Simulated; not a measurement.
# NdAgPb: what the fields show

```
CELL_PARAMETERS angstrom
-4.28130 2.49530 0.00000
-4.28130 -2.49530 0.00000
-0.13835 0.00000 8.05452
ATOMIC_POSITIONS crystal
Pb 0.33740 0.32414 0.42170
Pb 0.66508 0.67887 0.57492
Nd 0.00771 0.00599 0.77918
Nd 0.99819 0.99820 0.21875
Ag 0.65702 0.67339 0.99058
Ag 0.33460 0.33030 0.01432
```

Space group P1; a structure from a database of computed crystals, not necessarily the ambient phase; changed on purpose from its base cell (atoms moved at random by about 0.05 A); the SCF solution may not be the lowest one; no Hubbard U on the f states and no spin–orbit coupling; the program warned that an open shell was started evenly filled; spin-polarised.

Computed with Kohn-Sham DFT of a periodic cell, PBE, built-in PAW.

In a PAW calculation such maps are meaningful between the atoms, not at the nuclei.

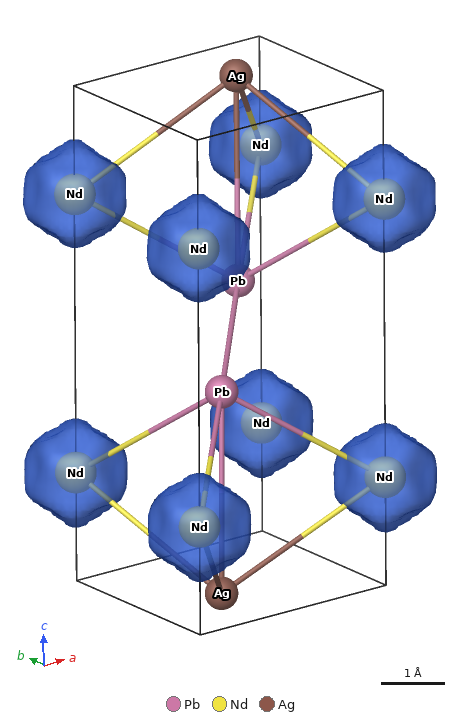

Figure 1. Isosurface of the spin density at +0.3 e/Å³ (blue), seen slightly off an axis. Sticks mark near contacts.

Question: Which atoms carry the moments, and with what signs?

Answer: The spin density sits on Nd: +3.6 μB (×2) in one cell of 6 atoms: parallel moments (a ferromagnetic arrangement) in this solution. The cell of the calculation (6 atoms) carries 8.0 μB of net spin moment.

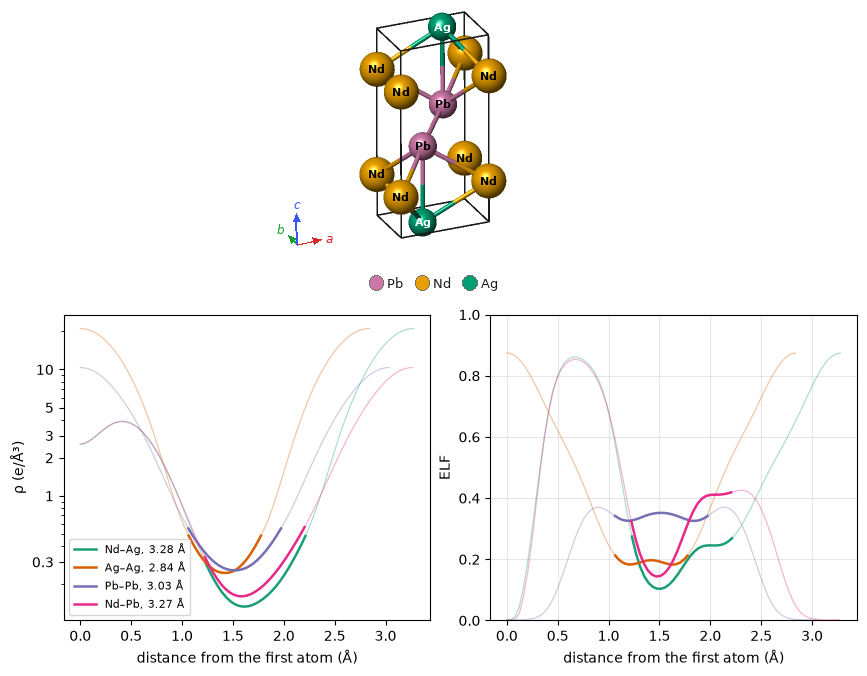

Figure 2. Valence pseudo-density and ELF along straight lines between neighbouring atoms. Thin, pale parts lie inside the atomic spheres. The structure is drawn too.

Question: What can be read from the curves?

Answer: Nd–Ag (3.28 Å): ρ at the midpoint is about 0.13 e/Å³; the ELF is about 0.15 at the midpoint; no localised pair shows between them.
Ag–Ag (2.84 Å): ρ at the midpoint is about 0.25 e/Å³; the ELF is about 0.20 at the midpoint (no localised pair shows between them).
Pb–Pb (3.03 Å): ρ at the midpoint is about 0.26 e/Å³; the ELF is about 0.35 at the midpoint.
Nd–Pb (3.27 Å): ρ at the midpoint is about 0.16 e/Å³; the ELF is about 0.20 at the midpoint; no shared electron pair shows on this line.

Run time: the PBE single point behind this (6 atoms in its input) took 5.7 min of wall time on 2 threads of Intel Xeon Platinum 8559C (Emerald Rapids), with a peak memory of 1.8 GiB. The command was `dft run input.yaml --threads 2 --pin off --max-ram 5120MiB --backend cpu --events-out ev --progress --plain --runs-dir out`. The host was shared with other jobs. The program was a development build.
